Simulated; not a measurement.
# Run report: Cs₂I₂, single-point calculation

Cs₂I₂, computed with UKS PBE0-D4/def2-SVP.

The geometry comes from this level: B3LYP-D4/def2-SVP.

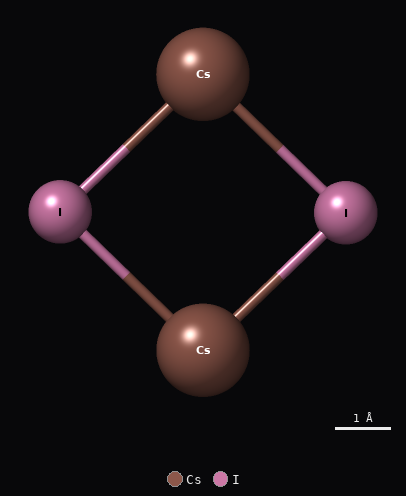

Figure 1. The structure (ball-and-stick view, seen on its broad side). Sticks mark near contacts. Bond lengths as drawn: Cs–I 3.64 Å.

Summary:

| quantity | value |
| --- | --- |
| outcome | converged |
| total energy | −17305.5327 eV |
| mean-field energy | −17305.4203 eV |
| dispersion energy | −0.1124 eV |
| SCF solution under orbital rotations | stable |
| HOMO | −5.73 eV |
| LUMO | −0.90 eV |
| hardware | 4 threads of Arm Neoverse V2, 23 GiB of memory available, shared host |
| wall time | 3.1 s (CPU time 12 s) |
| peak memory | 0.4 GiB |

Input file:
```yaml
crystal:
  periodic: [false, false, false]
  atoms:
    - {symbol: Cs, position_ang: [0.976763, -0.607569, 2.248493]}
    - {symbol: Cs, position_ang: [-0.976783, 0.607501, -2.248108]}
    - {symbol: I, position_ang: [-0.850905, 2.271559, 0.983253]}
    - {symbol: I, position_ang: [0.850925, -2.271481, -0.983638]}
basis:
  gaussian: {orbitals: def2-SVP}
magnetization: {spin_polarized: true, initial_magnetization: 0}
hamiltonian: {xc: pbe0, dispersion: d4}
output: {orbitals: {seedname: orbitals}}
```

Launched with:
```bash
dft run in.yaml --threads 4 --pin off --events-out ev --progress --plain --max-ram 3916MiB
```

What the program printed:
```
Functional definition: PBE0
  name "PBE0"
  cite "Adamo & Barone, J. Chem. Phys. 110, 6158 (1999) doi:10.1063/1.478522"
  cite "Perdew, Burke & Ernzerhof, Phys. Rev. Lett. 77, 3865 (1996) doi:10.1103/PhysRevLett.77.3865"
  parent pbe
  parameter a = 0.25
  parameter kappa = 0.804
  parameter beta = 0.06672455060314922
  exchange = (1 - a)*pbe_x(kappa = kappa, mu = beta*pi^2/3) + a*exact_x
  correlation = pbe_c(beta = beta)
1116 factors; integrals over basis functions are off by at most 1.7e-4 eV
mean field evaluation 1: about -17303.7781 eV, gradient 1.4e1 eV
mean field evaluation 2: about -17304.2998 eV, gradient 1.4e1 eV
mean field evaluation 4: about -17305.3723 eV, gradient 2.6e-1 eV
mean field evaluation 8: about -17305.4202 eV, gradient 2.8e-3 eV
mean field -17305.42019706 eV, -635.9624622067 hartree, gradient 1.3e-5 eV, S^2 0.000000; 0 other end points of the search recorded, 0 dependent functions left out
reference -17305.42027792 eV, -635.9624651785 hartree; 34, 34 occupied and 66, 66 virtual orbitals, 1116 factors
Total energy: -17305.53270783 eV, -635.9665969014 hartree
```

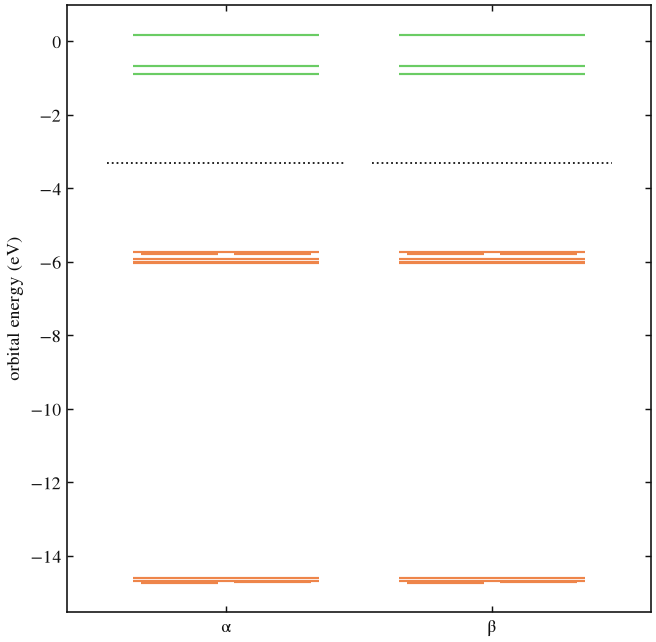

Figure 2. Orbital energies near the frontier for α and β spins; the dotted line parts filled from empty levels, and levels within 0.02 eV of each other stand side by side. α: highest filled −5.73 eV, lowest empty −0.90 eV, 4.83 eV apart; β: highest filled −5.73 eV, lowest empty −0.90 eV, 4.83 eV apart.
